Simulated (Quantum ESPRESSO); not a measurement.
System: CaO (Lime), space group Fm-3m.

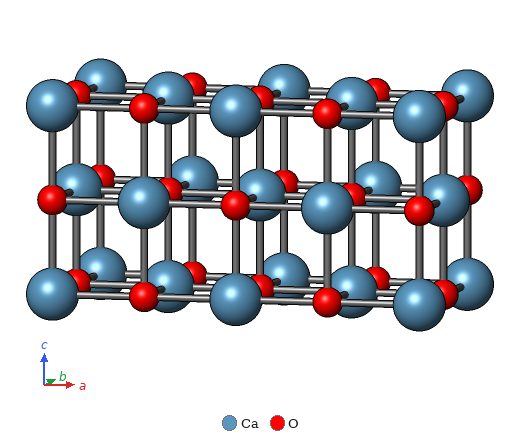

The structure (calcium blue, oxygen red). 2×1×1 conventional cells are drawn. Some periodic images of atoms are drawn too.

It takes space group Fm-3m (No. 225, cubic). The conventional cell has a = 4.827 Å, b = 4.827 Å, c = 4.827 Å, α = 90.00°, β = 90.00°, γ = 90.00°. Ca has 6 O at 2.41 Å nearest. Nearest to O lie 6 Ca at 2.41 Å. Farther neighbours and most contacts between anions are not listed.

```
Ca O
1.0
    -2.41331    0.00000    2.41331
     0.00000    2.41331    2.41331
    -2.41331    2.41331    0.00000
Ca O
1 1
Direct
  0.00000 0.00000 0.00000
  0.50000 0.50000 0.50000
```

Computed with Quantum ESPRESSO 7.5: DFT PBE, scalar-relativistic, plane waves, PseudoDojo norm-conserving pseudopotentials. Run with cutoff 92 Ry, 8×8×8 k-mesh, fixed occupations, acoustic sum rule “simple”.

Degenerate modes summed, no LO-TO term.

Q: Give the infrared spectrum at this level of theory.

2 atoms give 3 optical modes at Γ; symmetry groups them and decides which can show, and 1 distinct line is stronger than 1 % of the strongest. The crystal has an inversion centre, so only odd (u) modes absorb infrared light. The infrared spectrum is led by the line at 255 cm⁻¹ (T1u).

Lines of the infrared spectrum (strongest = 100):

```
position (cm⁻¹)  lines merged  label  IR intensity, relative
            255             3    T1u                     100
```

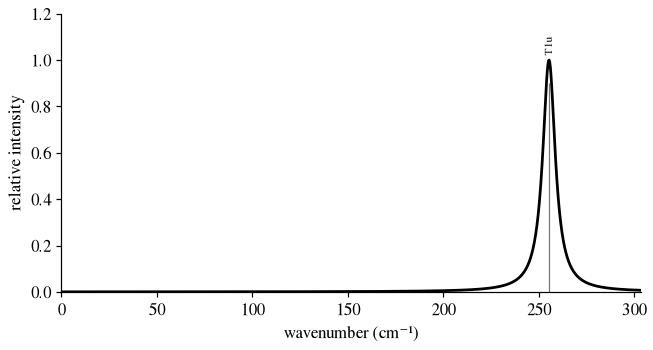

The infrared spectrum, broadened with Lorentzians of width 8 cm⁻¹; bars mark the lines.

Measured cost of this study's runs, whether or not they are used above (PBE, CaO, 2 atoms, k-mesh 8×8×8, cutoff 92 Ry), on shared hosts:

| program | run | q-mesh | hardware | wall time |
| --- | --- | --- | --- | --- |
| Quantum ESPRESSO's pw.x | SCF | – | 4 MPI ranks of Arm Neoverse V2 | 6.3 s |
| Quantum ESPRESSO's ph.x | phonons by linear response | 4×4×4 | 4 MPI ranks of Arm Neoverse V2 | 29 min |
| Quantum ESPRESSO's dynmat.x | zone-centre modes, IR and Raman | – | 1 thread of Arm Neoverse V2 | 0.46 s |

Each time is that of one step. Some steps read the files of earlier runs, which need not all be listed here.

[Host names and launcher messages were left out of these logs when they were recorded.]

[Logs are printed without paths, hosts, clocks, repeated set-up lines and the standing remarks that a program may print on its own settings, such as how far it seeks lower states.]

[Hosts, paths, dates, database ids (printed as entryN), source tags and the programs' standing remarks are cut or masked in the printed files.]
